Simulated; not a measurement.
# GdZn: single-point calculation

The run: single-point calculation of GdZn (Pm-3m, 2 atoms in the cell). Method and program: DFT, LDA, PAW with the program's default frozen-core files, scalar-relativistic, spin-polarised.

The structure derives from an entry of the Crystallography Open Database. It belongs to a series of runs on one base structure; here: free moments from the typed start, PAW files. Figures and captions count atoms from 1; the log counts them from 0 in places.

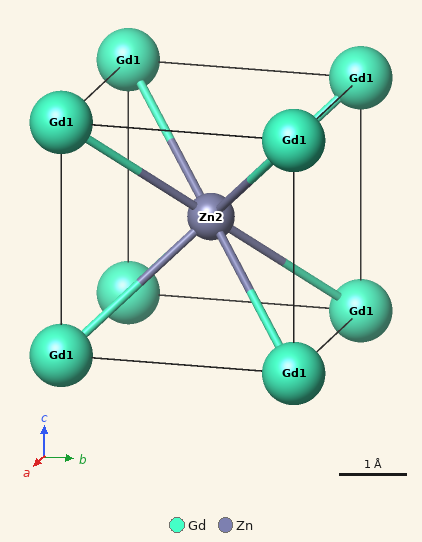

*The structure (ball-and-stick view of the cell of the calculation, seen slightly off an axis; atoms are numbered from 1 in the order of the input). An atom can appear more than once, as a periodic image.*

Near neighbours in the periodic cell (some may lie outside the picture): Gd has 8 Zn at 3.13 Å; Zn has 8 Gd at 3.13 Å.

Input
```yaml
crystal:
  lattice:
    - [3.618, 0.0, 0.0]
    - [0.0, 3.618, 0.0]
    - [0.0, 0.0, 3.618]
  atoms:
    - { symbol: Gd, position: [0.0, 0.0, 0.0], spin: 7.0 }
    - { symbol: Zn, position: [0.5, 0.5, 0.5] }
magnetization:
  spin_polarized: true
kpoints:
  mp_grid: { grid: [12, 12, 12] }
scf:
  occupations: { method: fermi_dirac, width: 0.05 }
hamiltonian:
  xc: lda
  pseudopotentials: { kind: paw }
output:
  forces: true
  stress: true
  eigenvalues: true
  write_density: true
  write_potential: true
  elf: true
  volumetric_format: npy
```

Machine: 2 threads of Arm Neoverse V2, 24 GiB of memory available, shared host.

Launched with:
```bash
dft run input.yaml --threads 2 --pin off --max-ram 5120MiB --backend cpu --events-out ev --progress --plain --runs-dir out
```

The program's output
```
Engine: dft, aarch64-unknown-linux-gnu
Pseudopotentials: kind: paw
Pseudopotential: Gd, paw, valence charge 18, recommended cutoff 420 eV (normal), Gd.paw
Pseudopotential: Zn, paw, valence charge 12, recommended cutoff 420 eV (normal), Zn.paw
Functional definition: SPW92
  exchange = slater_x
  correlation = pw_c
Crystal: 2 atoms, lattice volume = 47.359 Å³
Basis set: ecut = 420 eV, 925 PW (Γ)
Bands: 23, of which v1, the nominal top of the filled ones, is band 15 counted from 1 (14 counted from 0)
Symmetry: 48 space group operations
Space group: Pm-3m (ITA 221), of the structure as read, at distance tolerance 3.6e-5 Å
Magnetic group: BNS 221.92 (UNI 1594), of the structure as read, at distance tolerance 3.6e-5 Å
k-points: 84 of 1728
Non-local potential: Gd, projectors of the file, l = 0: 3, l = 1: 2, l = 2: 2, l = 3: 3
Non-local potential: Zn, projectors of the file, l = 0: 2, l = 1: 2, l = 2: 3, l = 3: 1
PAW form: soft (Blöchl's): semilocal exchange-correlation on the pseudo side does not see the compensation charge
PAW frozen core: Gd, regenerated for the run's functional, and the local potential with it (the file was generated under x = pbe(κ = 0.804, μ = 0.2195149727645171), c = pbe(β = 0.06672455060314922))
PAW frozen core: Zn, regenerated for the run's functional, and the local potential with it (the file was generated under x = pbe(κ = 0.804, μ = 0.2195149727645171), c = pbe(β = 0.06672455060314922))
PAW one-centre angular grid: Gd, 590 points (default); XC on 64 Gauss nodes
PAW one-centre angular grid: Zn, 590 points (default); XC on 64 Gauss nodes
Initial density: superposition of atomic densities (chi_scale 0.1, normalization cell)
Starting moments: Σ|m| = 7 μB on 1 of 2 sites
Initial wavefunctions: pseudopotential atomic-orbital guess
Functional: x = slater, c = lda
iter 1 solved again at ethr=2.80e-3 eV; its pass at ethr=3.10e-3 eV (dr2=8.39e-1 eV) is discarded
SCF iter   1: F=—  HF=-12373.799148 eV  |F-HF|=—  |Δ(HF+E_count)|=         —  Δρ=3.00e-2 (↑2.33e-2 ↓3.00e-2)  dr2=8.44e-1  dr2_m=7.64e-2  M=7.083 μB ∫|m|=7.092 μB  β_m=0.30  ethr=2.80e-3  ⟨swp⟩=1.0  Hψ=22062  notcnv=0
Mixer restart at iter 1: flushing history
preconditioner: auto → Kerker (q_TF=auto, 2.528 Å⁻¹)  [metal: Δε(μ)=0.009 eV  Ē_g=9.898 eV  σ=0.050 eV  W_gap=0.04  n_scr=18 (ndim 8)  ℏωp=28.6 eV  f_vac=0.000  D(μ)=3.15/eV (n_scr^D=26)]
spin=Collinear: Kerker preconditioning applied to the charge; magnetization (m = ρ↑ − ρ↓) channel mixes plain (no charge-response kernel on spin).
SCF iter   2: F=—  HF=-12373.654331 eV  |F-HF|=—  |Δ(HF+E_count)|=   1.45e-1  Δρ=1.91e-2 (↑9.76e-3 ↓1.91e-2)  dr2=2.24e-1  dr2_m=5.20e-2  M=7.107 μB ∫|m|=7.116 μB  β_m=0.44  ethr=2.80e-3  ⟨swp⟩=2.0  Hψ=6965  notcnv=0
SCF iter   3: F=—  HF=-12373.663068 eV  |F-HF|=—  |Δ(HF+E_count)|=   8.74e-3  Δρ=1.33e-2 (↑6.44e-3 ↓1.33e-2)  dr2=1.12e-1  dr2_m=2.35e-2  M=7.162 μB ∫|m|=7.171 μB  β_m=0.53  ethr=7.47e-4  ⟨swp⟩=2.0  Hψ=6020  notcnv=0  defer=3
SCF iter   4: F=—  HF=-12373.690316 eV  |F-HF|=—  |Δ(HF+E_count)|=   2.72e-2  Δρ=4.87e-3 (↑2.86e-3 ↓4.87e-3)  dr2=1.67e-2  dr2_m=2.45e-3  M=7.260 μB ∫|m|=7.269 μB  β_m=0.79  ethr=3.73e-4  ⟨swp⟩=2.4  Hψ=7884  notcnv=0  defer=3
SCF iter   5: F=—  HF=-12373.698975 eV  |F-HF|=—  |Δ(HF+E_count)|=   8.66e-3  Δρ=1.27e-3 (↑1.13e-3 ↓1.27e-3)  dr2=2.72e-3  dr2_m=5.75e-5  M=7.334 μB ∫|m|=7.341 μB  β_m=0.66  ethr=5.56e-5  ⟨swp⟩=2.3  Hψ=9180  notcnv=0  defer=1
SCF iter   6: F=—  HF=-12373.697886 eV  |F-HF|=—  |Δ(HF+E_count)|=   1.09e-3  Δρ=5.44e-4 (↑5.44e-4 ↓5.20e-4)  dr2=2.85e-4  dr2_m=5.11e-5  M=7.337 μB ∫|m|=7.344 μB  β_m=0.83  ethr=9.05e-6  ⟨swp⟩=2.5  Hψ=7553  notcnv=0
SCF iter   7: F=—  HF=-12373.698085 eV  |F-HF|=—  |Δ(HF+E_count)|=   1.99e-4  Δρ=3.06e-4 (↑3.06e-4 ↓2.95e-4)  dr2=8.58e-5  dr2_m=1.94e-6  M=7.346 μB ∫|m|=7.353 μB  β_m=0.91  ethr=9.51e-7  ⟨swp⟩=2.2  Hψ=6121  notcnv=0
SCF iter   8: F=—  HF=-12373.698092 eV  |F-HF|=—  |Δ(HF+E_count)|=   6.27e-6  Δρ=7.62e-5 (↑7.62e-5 ↓6.78e-5)  dr2=7.60e-6  dr2_m=1.70e-7  M=7.347 μB ∫|m|=7.353 μB  β_m=0.96  ethr=2.86e-7  ⟨swp⟩=2.4  Hψ=5570  notcnv=0
SCF iter   9: F=—  HF=-12373.698091 eV  |F-HF|=—  |Δ(HF+E_count)|=   1.16e-6  Δρ=1.33e-5 (↑1.33e-5 ↓1.23e-5)  dr2=3.96e-7  dr2_m=6.13e-9  M=7.347 μB ∫|m|=7.354 μB  β_m=0.98  ethr=2.53e-8  ⟨swp⟩=2.1  Hψ=5422  notcnv=0
SCF iter  10: F=—  HF=-12373.698091 eV  |F-HF|=—  |Δ(HF+E_count)|=   1.67e-8  Δρ=4.32e-6 (↑2.36e-6 ↓4.32e-6)  dr2=9.56e-9  dr2_m=1.83e-9  M=7.347 μB ∫|m|=7.354 μB  β_m=0.99  ethr=1.32e-9  ⟨swp⟩=2.2  Hψ=5354  notcnv=0
SCF iter  11: F=-12373.698091 eV  HF=-12373.698091 eV  |F-HF|=4.47e-9  |Δ(HF+E_count)|=   1.46e-8  Δρ=1.96e-6 (↑1.09e-6 ↓1.96e-6)  dr2=2.91e-9  dr2_m=3.37e-10  M=7.347 μB ∫|m|=7.354 μB  ethr=3.19e-11  ⟨swp⟩=6.1  Hψ=23007  notcnv=0
SCF 1 converged in 11 iterations: F = -12373.698091 eV  dr2 = 2.91e-9
  greatest PAW one-centre occupation: 0.998 electrons in one spin orbital (limit 2), on the Gd atom at site 0 (counted from 0), in its partial waves of l = 0
```

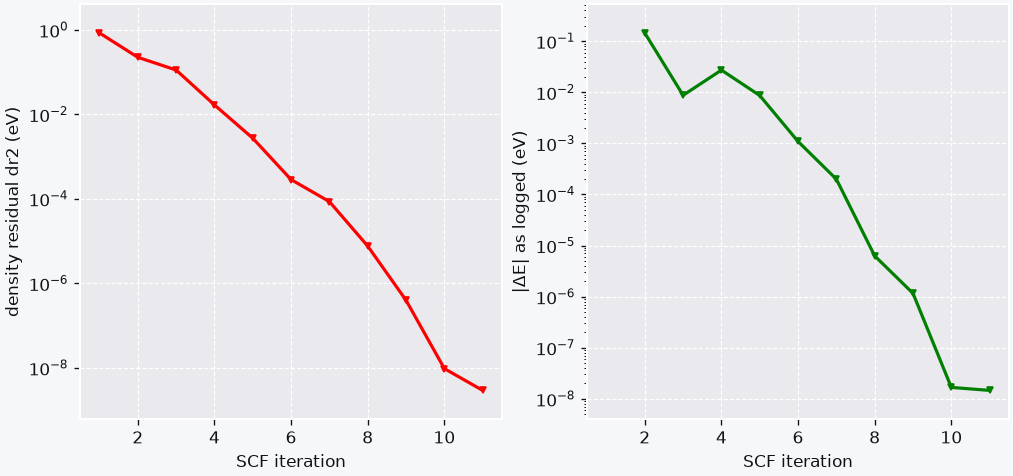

*Convergence of the self-consistent field: density residual dr2 and size of the energy change against the SCF iteration.*

The residual falls at every step.

```
SCF converged after 11 iterations
Magnetization: 7.3473 μB (18.6736 up, 11.3264 down)
Absolute magnetization: 7.3547 μB (∫|ρ↑−ρ↓|, with the PAW one-centre terms)
Spin contamination: 0.0251 ħ² per cell (⟨S²⟩ above its minimum at these occupations)
Per-site moments (μB) at R_I (Å): [(7.065894811332857, 1.2924779632429908), (0.0276618758904798, 1.2924779632429908)]
Free energy (F): -12373.698091 eV
Harris-Foulkes:  -12373.698091 eV  (|F-HF|=4.47e-9)
Internal energy: -12373.678989 eV  (E = F + TS)
E sigma→0 (E₀):  -12373.688540 eV
Entropy (-TS):   -0.019101 eV (-9.551 meV/atom)
Fermi energy:    11.603296 eV
--- Per-component energies (eV) ---
  E_band       = 20.873007
  E_kinetic    = 532.895084
  E_local      = -3629.638039  (includes V_loc(G=0)·N_el)
  E_nonlocal   = 910.907825
  E_hartree    = 1506.862834
  E_xc         = -366.325381
  E_vxc        = -305.207992  (∫ρ·V_xc dr)
  E_paw        = -7999.375659  (= ΣΔE_a)
  E_vpaw       = -501.808939  (= ΣTr[D̂ρ^β])
  E_aug_tail   = -0.000356  (compensation charges beyond the density's cutoff)
  E_ewald      = -3331.841471
  E_core_change = 2.836174  (= ΣΔE_core)
  E_smearing   = -0.019101  (= −TS)
  E_closure    = 0.000000  (closes the sum)
  Σ components = -12373.698091   (vs F -12373.698091, Δ=0.00e0)
--- Forces (eV/Å), atoms counted from 1 ---
  atom   1  Gd    -0.00000000     0.00000000     0.00000000
  atom   2  Zn     0.00000000    -0.00000000    -0.00000000
  max |Σ_I F_I| component: 5.34e-29 eV/Å
--- Stress (GPa, compression-positive) ---
       -5.944882       0.000000       0.000000
        0.000000      -5.944882       0.000000
        0.000000       0.000000      -5.944882
  P = ⅓ Tr σ = -5.9449 GPa (-59.449 kbar)
--- Band table (eV; the first three rows and the last of 168) ---
  k-point 0 ↑: bands = ["-33.3782", "-10.6784", "-10.6784", "-10.6784", "4.4745", "4.4745", "4.5656", "4.6542", "4.6542", "4.6542", "7.1948", "7.1948", "7.1948", "7.1986", "7.1986", "7.1986", "7.2339", "11.1997", "11.1997", "15.7913", "15.7913", "15.7913", "16.3580"]
  k-point 1 ↑: bands = ["-33.3768", "-10.7061", "-10.6761", "-10.6761", "4.4780", "4.4873", "4.6521", "4.6521", "4.6547", "4.6723", "7.1887", "7.1972", "7.1972", "7.1978", "7.2011", "7.2011", "7.2343", "11.2112", "11.2248", "15.1314", "15.1314", "15.8005", "15.9405"]
  k-point 2 ↑: bands = ["-33.3730", "-10.7810", "-10.6698", "-10.6698", "4.4877", "4.5211", "4.6466", "4.6466", "4.6562", "4.9848", "7.1733", "7.1957", "7.2017", "7.2017", "7.2106", "7.2106", "7.2353", "11.1262", "11.2955", "14.3461", "14.3461", "15.3315", "15.8259"]
  k-point 83 ↓: bands = ["-30.3454", "-8.7599", "-8.7599", "-8.7599", "4.6087", "4.6087", "4.6087", "4.8001", "4.8001", "9.9716", "9.9716", "9.9716", "10.3623", "12.1204", "12.1204", "12.1204", "12.2196", "12.2196", "12.2196", "12.8175", "17.9393", "17.9393", "17.9393"]
```

File rho_z.tsv
```
# z_ang	rho[e/angstrom^3]	rho_spin[e/angstrom^3]
# format = dft-planar-average/11
# lattice	3.618000000	0.000000000	0.000000000
# lattice	0.000000000	3.618000000	0.000000000
# lattice	0.000000000	0.000000000	3.618000000
# sites	2
# site	64	0.000000000	0.000000000	0.000000000
# site	30	1.809000000	1.809000000	1.809000000
0.000000	1.213275e0	7.056548e-1
0.144720	1.146400e0	6.325488e-1
0.289440	9.656254e-1	4.536556e-1
0.434160	7.273271e-1	2.585449e-1
0.578880	5.031735e-1	1.190374e-1
0.723600	3.416297e-1	4.919016e-2
0.868320	2.516948e-1	2.300327e-2
1.013040	2.207361e-1	1.373019e-2
1.157760	2.376551e-1	9.576869e-3
1.302480	3.153456e-1	7.494234e-3
1.447200	5.131473e-1	6.577473e-3
1.591920	8.720859e-1	6.424051e-3
1.736640	1.216726e0	6.618478e-3
1.881360	1.216726e0	6.618478e-3
2.026080	8.720859e-1	6.424051e-3
2.170800	5.131473e-1	6.577473e-3
2.315520	3.153456e-1	7.494234e-3
2.460240	2.376551e-1	9.576869e-3
2.604960	2.207361e-1	1.373019e-2
2.749680	2.516948e-1	2.300327e-2
2.894400	3.416297e-1	4.919016e-2
3.039120	5.031735e-1	1.190374e-1
3.183840	7.273271e-1	2.585449e-1
3.328560	9.656254e-1	4.536556e-1
3.473280	1.146400e0	6.325488e-1
```

File v_z.tsv
```
# z_ang	v_es[eV]	v_tot_up[eV]	v_tot_dn[eV]
# format = dft-planar-average/11
# xc	lda
# density_cutoff_ev	1680
# datasets	Gd=:simpson_from_first_knot:soft:shift=-1950392	Zn=:simpson_from_first_knot:soft:shift=-1931363
# lattice	3.618000000	0.000000000	0.000000000
# lattice	0.000000000	3.618000000	0.000000000
# lattice	0.000000000	0.000000000	3.618000000
# sites	2
# site	64	0.000000000	0.000000000	0.000000000
# site	30	1.809000000	1.809000000	1.809000000
0.000000	1.160853e0	-1.114989e1	-1.062119e1
0.144720	1.439773e0	-1.077556e1	-1.025695e1
0.289440	2.234164e0	-9.694307e0	-9.204237e0
0.434160	3.467486e0	-8.006617e0	-7.558439e0
0.578880	5.021215e0	-5.909875e0	-5.511339e0
0.723600	6.757239e0	-3.652088e0	-3.307958e0
0.868320	8.265913e0	-1.744811e0	-1.456778e0
1.013040	8.928970e0	-8.826409e-1	-6.445779e-1
1.157760	8.721990e0	-1.152708e0	-9.503899e-1
1.302480	8.076925e0	-2.103289e0	-1.921910e0
1.447200	7.338877e0	-3.253414e0	-3.083827e0
1.591920	6.713918e0	-4.235683e0	-4.073302e0
1.736640	6.364046e0	-4.783285e0	-4.624590e0
1.881360	6.364046e0	-4.783285e0	-4.624590e0
2.026080	6.713918e0	-4.235683e0	-4.073302e0
2.170800	7.338877e0	-3.253414e0	-3.083827e0
2.315520	8.076925e0	-2.103289e0	-1.921910e0
2.460240	8.721990e0	-1.152708e0	-9.503899e-1
2.604960	8.928970e0	-8.826409e-1	-6.445779e-1
2.749680	8.265913e0	-1.744811e0	-1.456778e0
2.894400	6.757239e0	-3.652088e0	-3.307958e0
3.039120	5.021215e0	-5.909875e0	-5.511339e0
3.183840	3.467486e0	-8.006617e0	-7.558439e0
3.328560	2.234164e0	-9.694307e0	-9.204237e0
3.473280	1.439773e0	-1.077556e1	-1.025695e1
```

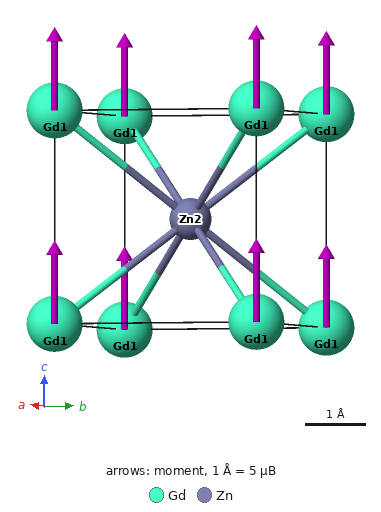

*Magnetic moments of the sites as pink arrows (ball-and-stick view of the cell of the calculation, seen at an oblique angle; atoms are numbered from 1 in the order of the input); small moments hardly show. The run is collinear, so the axis drawn is arbitrary.*

Site moments: Gd1 (7.07 μB). They are counted near the atoms and needn't add up to the moment of the cell.

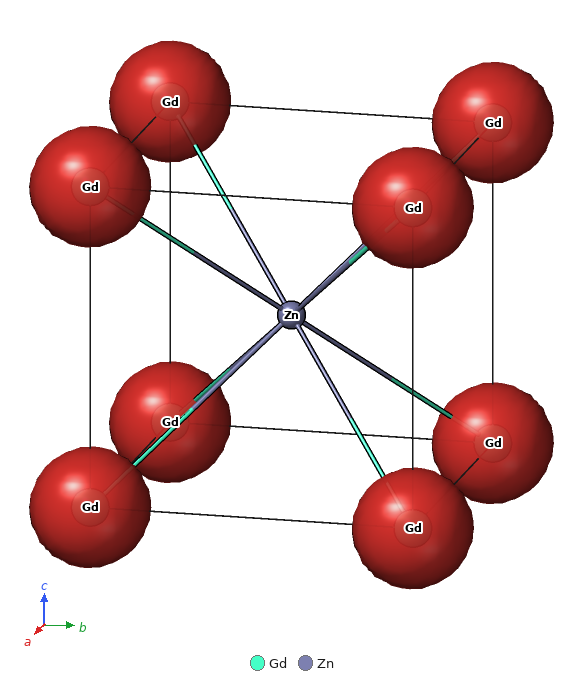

*Isosurface of the spin density (up minus down) at +1.5 e/Å³ (red), seen slightly off an axis. Sticks mark near contacts. The outline is the cell set on symmetry axes.*

The cell of the calculation (2 atoms) carries 7.3 μB net. In a PAW calculation such maps are meaningful between the atoms, not at the nuclei.

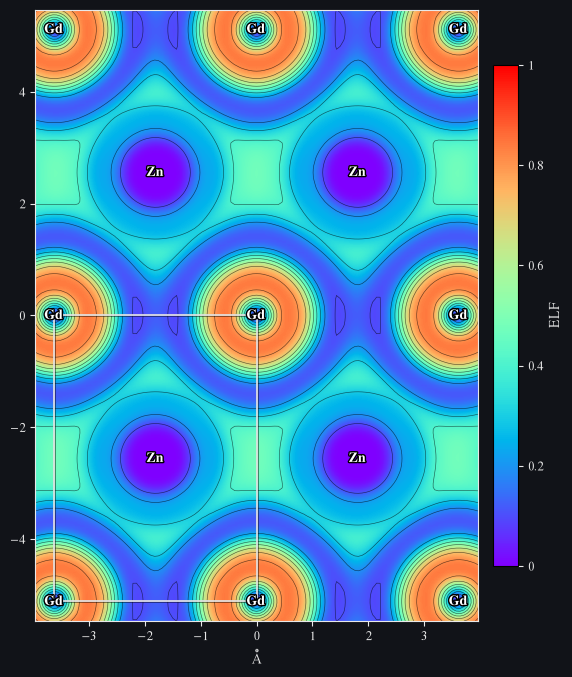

*Electron localisation function on the (101) plane of the conventional cell.*

Gd–Zn (3.13 Å): the ELF is about 0.15 at the midpoint; no localised pair between them. The strong features right at Gd lie inside the PAW spheres (semicore, d or f shells) and say nothing about bonding.

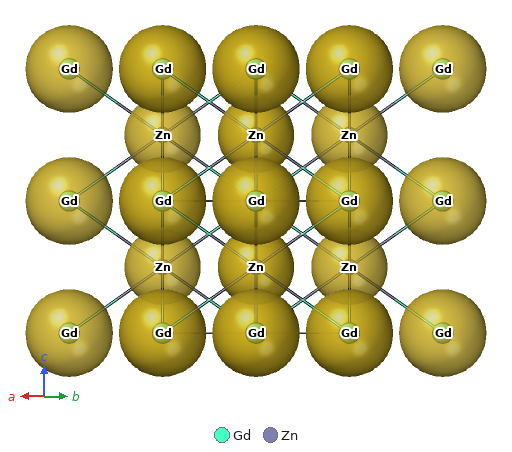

*Isosurface of the valence electron density at 0.3 e/Å³ (yellow), seen along [110]. Sticks mark near contacts. The outline is the cell set on symmetry axes.*

At this value the density breaks into separate islands; it holds about 85 % of the electrons treated as valence (semicore included). It is pinched off along the Gd–Zn (3.13 Å) contacts. On the grid the lowest density along these lines, outside the cores, is 0.14 e/Å³ (Gd–Zn, 3.13 Å).

Key numbers

```tsv
quantity	value
outcome	converged
space group (tolerance 0.01 Å)	Pm-3m (221)
electrons treated	30
free energy	−12373.6981 eV
Fermi energy	11.603 eV
net moment of the cell	7.35 μB
integrated absolute moment	7.35 μB
pressure	−5.94 GPa
largest force (length of the vector)	under 0.001 eV/Å
wall time	8.9 s (CPU time 17 s)
peak memory	0.47 GiB
```

Remarks

The cell is under a tension of 5.9 GPa at this level, so it is not at its equilibrium volume.
